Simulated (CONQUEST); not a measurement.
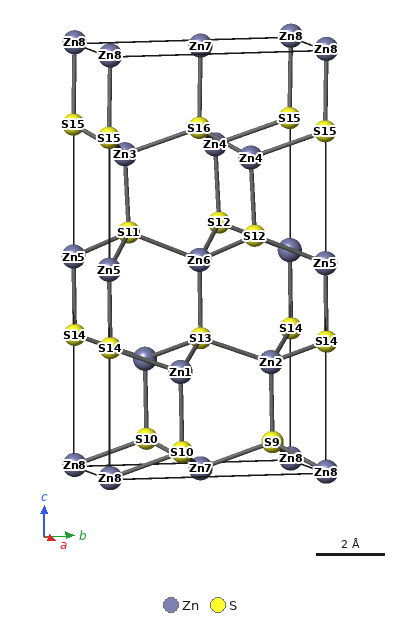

The structure (ball-and-stick view of the cell of the calculation, seen slightly off an axis; atoms are numbered from 1 in the order of the input).

# Single-point calculation of ZnS

- system: ZnS (P1, 16 atoms in the cell)
- method: Kohn-Sham DFT of a periodic cell, PBE, PseudoDojo NC PBE, no spin polarisation (CONQUEST 1.3)

The structure derives from an entry of the Crystallography Open Database. It belongs to a series of runs on one base structure; here: atoms moved at random by about 0.05 A.

Input:
```
IO.Title ZnS
IO.Coordinates coords.dat
IO.FractionalAtomicCoords T
IO.Iprint 2
IO.Iprint_init 1
General.NumberOfSpecies 2
General.PseudopotentialType hamann
AtomMove.TypeOfRun static
AtomMove.FullStress T
Grid.GridCutoff 150
DM.SolutionMethod diagon
Diag.MPMesh T
Diag.GammaCentred T
Diag.MPMeshX 5
Diag.MPMeshY 3
Diag.MPMeshZ 2
Diag.kT 0.00183747
minE.SCTolerance 1e-6
SC.MaxIters 100
IO.AtomChargeOutput T
SC.KerkerPreCondition T
SC.KerkerFactor 0.3
SC.LinearMixingFactor 0.3
%block ChemicalSpeciesLabel
1 65.390 Zn
2 32.070 S
%endblock
```

Run on 1 thread of Intel Xeon (Granite Rapids), 192 GiB of memory available, shared host.

Run as:
```bash
OMP_NUM_THREADS=1 Conquest
```

Output:
```
Simulation cell dimensions:     7.2239 a0 x    12.5121 a0 x    23.6594 a0

      Atomic coordinates (a0)
         Atom         X         Y         Z  Species
            1    0.0534    4.0993    5.9178        1
            2    3.6653   10.3554    5.9178        1
            3    3.5978    1.9221   17.7922        1
            4    7.2098    8.1782   17.7922        1
            5    0.0100   12.4897   11.7538        1
            6    3.6219    6.2336   11.7538        1
            7    3.5756    6.3099    0.0813        1
            8    7.1875    0.0538    0.0813        1
            9    3.5692   10.4749    1.4320        2
           10    7.1811    4.2188    1.4320        2
           11    3.5834    2.1593   13.4106        2
           12    7.1954    8.4154   13.4106        2
           13    3.5137    6.3343    7.3616        2
           14    7.1256    0.0782    7.3616        2
           15    0.0565   12.4661   19.1506        2
           16    3.6684    6.2101   19.1506        2

         Monkhorst-Pack mesh:   5 x   3 x   2 gamma-centred
        This calculation includes non-local pseudopotentials,
         with a maximum core radius of      6.25288158

    Job title: ZnS
    Job to be run: static calculation

    Ground state search:
      Support functions represented with PAO basis
      1:1 PAO to SF mapping
      Non-spin-polarised electrons
      Solving for the K matrix using diagonalisation
      Using Fermi-Dirac smearing

    Integration grid size:     40 x   72 x  144

    Integration grid spacing:  0.181 a0 x 0.174 a0 x 0.164 a0

    Number of species:  2
    --------------------------------------------------------
    |   #  mass (au)  Charge (e)  SF Rad (a0)  NSF  Label  |
    --------------------------------------------------------
    |   1     65.390      20.000        6.501   19  Zn     |
    |   2     32.070       6.000        6.321   13  S      |
    --------------------------------------------------------
          SCF tolerance:                 0.00000100
          SCF iterations:               100

    The functional used will be GGA PBE96

           radial cut-off to be used is taken to be max PAO cut-off radius for this species:    6.252882

           greatest ang. mom. for making density from PAOs:  2

           radial cut-off to be used is taken to be max PAO cut-off radius for this species:    6.083497

           greatest ang. mom. for making density from PAOs:  2
    Minimum blocs/proc is     6480. Maximum blocs/proc is     6480
    set_atom_dens: In set_atomic_density, electrons :     208.000000000000
 matrix_size & matrix_size_padH =          256         256

    Screened ion int: energy:   -1508.221010428626 Ha

    new_SC_potl: Starting.  Tolerance:  0.10000E-05

    PulayMixSC: Starting Pulay mixing, A_up =  0.300 A_dn =  0.300
    PulayMixSC: Spin non-polarised calculation.
    PulayMixSC: with Kerker preconditioning, q0 =  0.300
          Harris-Foulkes Energy            :     -1761.053122198713027 Ha
          (TS=0 as O(N) or entropic contribution is negligible)
          DFT Total Energy                 :     -1760.699836121892304 Ha
          Total number of electrons        :       208.000000000001535
    PulayMixSC: Pulay iteration     1 residual:              0.11084E-02
          Harris-Foulkes Energy            :     -1761.000861695038111 Ha
          (TS=0 as O(N) or entropic contribution is negligible)
          DFT Total Energy                 :     -1760.771785936279684 Ha
          Total number of electrons        :       208.000040159112359
    PulayMixSC: Pulay iteration     2 residual:              0.88554E-03
          Harris-Foulkes Energy            :     -1760.908450582194973 Ha
          (TS=0 as O(N) or entropic contribution is negligible)
          DFT Total Energy                 :     -1760.894451082195019 Ha
          Total number of electrons        :       208.000159554064965
    PulayMixSC: Pulay iteration     3 residual:              0.31924E-03
          Harris-Foulkes Energy            :     -1760.902676977806777 Ha
          (TS=0 as O(N) or entropic contribution is negligible)
          DFT Total Energy                 :     -1760.900678981366354 Ha
          Total number of electrons        :       208.000151751632302
    PulayMixSC: Pulay iteration     4 residual:              0.12935E-03
          Harris-Foulkes Energy            :     -1760.902629461296101 Ha
          (TS=0 as O(N) or entropic contribution is negligible)
          DFT Total Energy                 :     -1760.900787426291117 Ha
          Total number of electrons        :       208.000128915901541
    PulayMixSC: Pulay iteration     5 residual:              0.65929E-04
          Harris-Foulkes Energy            :     -1760.902521253944769 Ha
          (TS=0 as O(N) or entropic contribution is negligible)
          DFT Total Energy                 :     -1760.901216272987540 Ha
          Total number of electrons        :       208.000142225618703
    PulayMixSC: Pulay iteration     6 residual:              0.29503E-04
          Harris-Foulkes Energy            :     -1760.902517589729996 Ha
          (TS=0 as O(N) or entropic contribution is negligible)
          DFT Total Energy                 :     -1760.901326965286216 Ha
          Total number of electrons        :       208.000142576965857
    PulayMixSC: Pulay iteration     7 residual:              0.25304E-04
          Harris-Foulkes Energy            :     -1760.902482820651130 Ha
          (TS=0 as O(N) or entropic contribution is negligible)
          DFT Total Energy                 :     -1760.901565236322995 Ha
          Total number of electrons        :       208.000138737873471
    PulayMixSC: Pulay iteration     8 residual:              0.14507E-04
          Harris-Foulkes Energy            :     -1760.902467545094169 Ha
          (TS=0 as O(N) or entropic contribution is negligible)
          DFT Total Energy                 :     -1760.901644742705230 Ha
          Total number of electrons        :       208.000138981043762
    PulayMixSC: Pulay iteration     9 residual:              0.13090E-04
          Harris-Foulkes Energy            :     -1760.902444528057231 Ha
          (TS=0 as O(N) or entropic contribution is negligible)
          DFT Total Energy                 :     -1760.901743491556317 Ha
          Total number of electrons        :       208.000139364354567
    PulayMixSC: Pulay iteration    10 residual:              0.11639E-04
          Harris-Foulkes Energy            :     -1760.902392295213758 Ha
          (TS=0 as O(N) or entropic contribution is negligible)
          DFT Total Energy                 :     -1760.901896697111169 Ha
          Total number of electrons        :       208.000139277147696
    PulayMixSC: Pulay iteration    11 residual:              0.92434E-05
          Harris-Foulkes Energy            :     -1760.902366980812531 Ha
          (TS=0 as O(N) or entropic contribution is negligible)
          DFT Total Energy                 :     -1760.901967291194751 Ha
          Total number of electrons        :       208.000139003873613
    PulayMixSC: Pulay iteration    12 residual:              0.82526E-05
          Harris-Foulkes Energy            :     -1760.902349373983270 Ha
          (TS=0 as O(N) or entropic contribution is negligible)
          DFT Total Energy                 :     -1760.902017024070801 Ha
          Total number of electrons        :       208.000139083967582
    PulayMixSC: Pulay iteration    13 residual:              0.76027E-05
          Harris-Foulkes Energy            :     -1760.902307865111197 Ha
          (TS=0 as O(N) or entropic contribution is negligible)
          DFT Total Energy                 :     -1760.902132855075706 Ha
          Total number of electrons        :       208.000139706211996
    PulayMixSC: Pulay iteration    14 residual:              0.59069E-05
          Harris-Foulkes Energy            :     -1760.902276732713290 Ha
          (TS=0 as O(N) or entropic contribution is negligible)
          DFT Total Energy                 :     -1760.902220423175550 Ha
          Total number of electrons        :       208.000139266128770
    PulayMixSC: Pulay iteration    15 residual:              0.39047E-05
          Harris-Foulkes Energy            :     -1760.902271963437215 Ha
          (TS=0 as O(N) or entropic contribution is negligible)
          DFT Total Energy                 :     -1760.902233554893201 Ha
          Total number of electrons        :       208.000139222213306
    PulayMixSC: Pulay iteration    16 residual:              0.34130E-05
          Harris-Foulkes Energy            :     -1760.902263663971553 Ha
          (TS=0 as O(N) or entropic contribution is negligible)
          DFT Total Energy                 :     -1760.902256221364951 Ha
          Total number of electrons        :       208.000139385054808
    PulayMixSC: Pulay iteration    17 residual:              0.19799E-05
          Harris-Foulkes Energy            :     -1760.902263287305004 Ha
          (TS=0 as O(N) or entropic contribution is negligible)
          DFT Total Energy                 :     -1760.902258671031177 Ha
          Total number of electrons        :       208.000139393245917
    PulayMixSC: Pulay iteration    18 residual:              0.14990E-05
          Harris-Foulkes Energy            :     -1760.902263184148524 Ha
          (TS=0 as O(N) or entropic contribution is negligible)
          DFT Total Energy                 :     -1760.902259520757980 Ha
          Total number of electrons        :       208.000139327185053
    PulayMixSC: Pulay iteration    19 residual:              0.12291E-05
          Harris-Foulkes Energy            :     -1760.902263056831316 Ha
          (TS=0 as O(N) or entropic contribution is negligible)
          DFT Total Energy                 :     -1760.902260255747024 Ha
          Total number of electrons        :       208.000139238707106
    PulayMixSC: Pulay iteration    20 residual:              0.91242E-06
    PulayMixSC: Reached SCF tolerance of  0.91242E-06 after     20 iterations
      | Number of electrons      =       208.000139
      |* band energy as 2Tr[K.H] =      -284.556840676850868 Ha
      |  screened ion-ion energy =     -1508.221010428625959 Ha
      |  Ha correction           =        10.124371963573767 Ha
      |  XC correction           =        21.751130544188705 Ha
      |* Harris-Foulkes energy   =     -1760.902263056831316 Ha
      |* DFT total energy        =     -1760.902260255747024 Ha
      |  estimated accuracy      =        -0.000002801084293 Ha

    force: Forces on atoms (Ha/a0)
    force:  Atom   X              Y              Z
    force:     1  -0.0081198008   0.0102289064  -0.0053970745
    force:     2  -0.0081198008   0.0102289064  -0.0053970745
    force:     3   0.0063366848   0.0083703391  -0.0009134551
    force:     4   0.0063366848   0.0083703391  -0.0009134551
    force:     5  -0.0018387405   0.0055988488   0.0097653829
    force:     6  -0.0018387405   0.0055988488   0.0097653829
    force:     7  -0.0001567113  -0.0001684979  -0.0122114443
    force:     8  -0.0001567113  -0.0001684979  -0.0122114443
    force:     9   0.0008744588   0.0000459208   0.0065282255
    force:    10   0.0008744588   0.0000459208   0.0065282255
    force:    11   0.0016174361  -0.0060058791  -0.0130892628
    force:    12   0.0016174361  -0.0060058791  -0.0130892628
    force:    13   0.0084809592  -0.0106667047   0.0008651463
    force:    14   0.0084809592  -0.0106667047   0.0008651463
    force:    15  -0.0071201154  -0.0074694730   0.0146604868
    force:    16  -0.0071201154  -0.0074694730   0.0146604868

    force: Maximum force :        0.01466049(Ha/a0) on atom        15 in z direction
    force: Force Residual:        0.01299652 Ha/a0
    force: Total stress:         -3.93703684    -0.72776227    -0.12210474 GPa
                            -0.72776227    -4.63591158     0.79025485
                            -0.12210474     0.79025485    -3.17491499
    force: Average pressure:      3.91595447 GPa

    force: Finished force
    get_E_and_F: Change in energy during last step of electronic optimisation:  0.12732E-06

    BIBLIOGRAPHY: Please consider citing the following references in the conquest.bib file

    CONQUEST:         Bowler2002pt, Miyazaki2004, Nakata2020
    Basis:            Bowler2019
    DM:               Bowler:2006xr
    Pseudopotentials: Hamann2013, Bowler2019
    XC functional:    Perdew1996
```

File coords.dat:
```
    7.2238560566     0.0000000000     0.0000000000
    0.0000000000    12.5120857164     0.0000000000
    0.0000000000     0.0000000000    23.6593710803
16
  0.0073930000   0.3276290000   0.2501230000 1 T T T
  0.5073930000   0.8276290000   0.2501230000 1 T T T
  0.4980500000   0.1536210000   0.7520140000 1 T T T
  0.9980500000   0.6536210000   0.7520140000 1 T T T
  0.0013865000   0.9982075000   0.4967920000 1 T T T
  0.5013865000   0.4982075000   0.4967920000 1 T T T
  0.4949655000   0.5043025000   0.0034370000 1 T T T
  0.9949655000   0.0043025000   0.0034370000 1 T T T
  0.4940820000   0.8371790000   0.0605250000 2 T T T
  0.9940820000   0.3371790000   0.0605250000 2 T T T
  0.4960555000   0.1725805000   0.5668200000 2 T T T
  0.9960555000   0.6725805000   0.5668200000 2 T T T
  0.4864040000   0.5062530000   0.3111510000 2 T T T
  0.9864040000   0.0062530000   0.3111510000 2 T T T
  0.0078200000   0.9963260000   0.8094300000 2 T T T
  0.5078200000   0.4963260000   0.8094300000 2 T T T
```

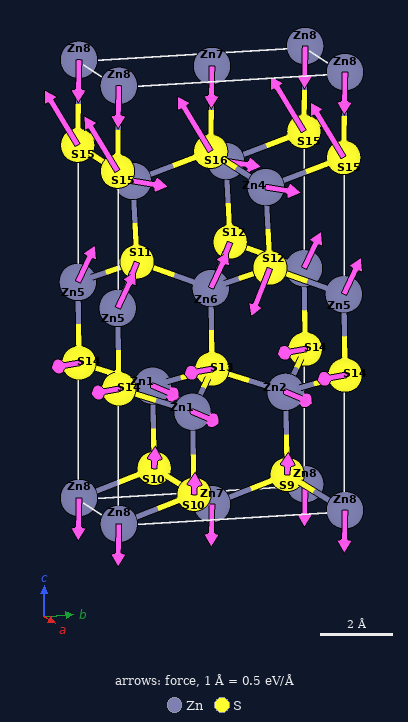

Forces on the atoms as pink arrows (ball-and-stick view of the cell of the calculation, seen slightly off an axis; atoms are numbered from 1 in the order of the input). The largest act on S15, S16 (0.92 eV/Å); S11, S12 (0.75 eV/Å); Zn1, Zn2 (0.73 eV/Å); S13, S14 (0.70 eV/Å), among others. The geometry is not a stationary point of this energy.

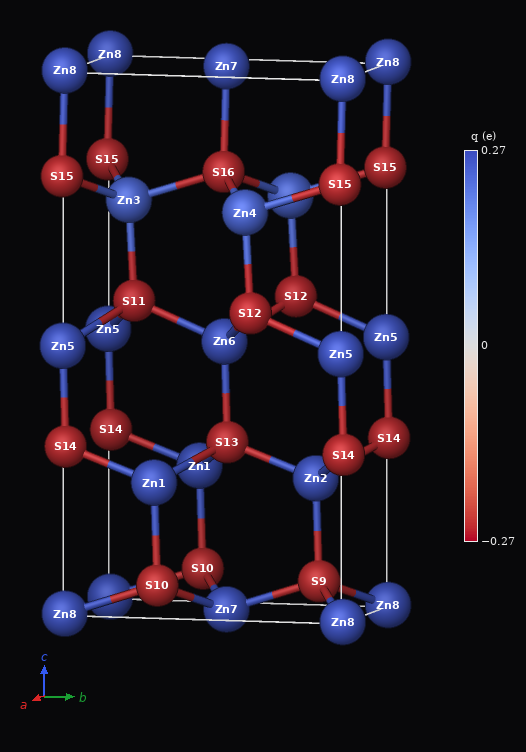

Mulliken charges, as the colour of each atom (ball-and-stick view of the cell of the calculation, seen slightly off an axis; atoms are numbered from 1 in the order of the input). By element: Zn +0.23 to +0.25 and S −0.25 e.

Results in brief:

| quantity | value |
| --- | --- |
| outcome | converged |
| space group (tolerance 0.01 Å) | P1 (1) |
| electrons treated | 208 |
| free energy | −47916.5916 eV |
| Fermi energy | −4.331 eV |
| gap on the k-point mesh | 2.21 eV |
| pressure | 3.92 GPa |
| largest force (length of the vector) | 0.922 eV/Å |
| wall time | 2.6 min |
| peak memory | 2.1 GiB |
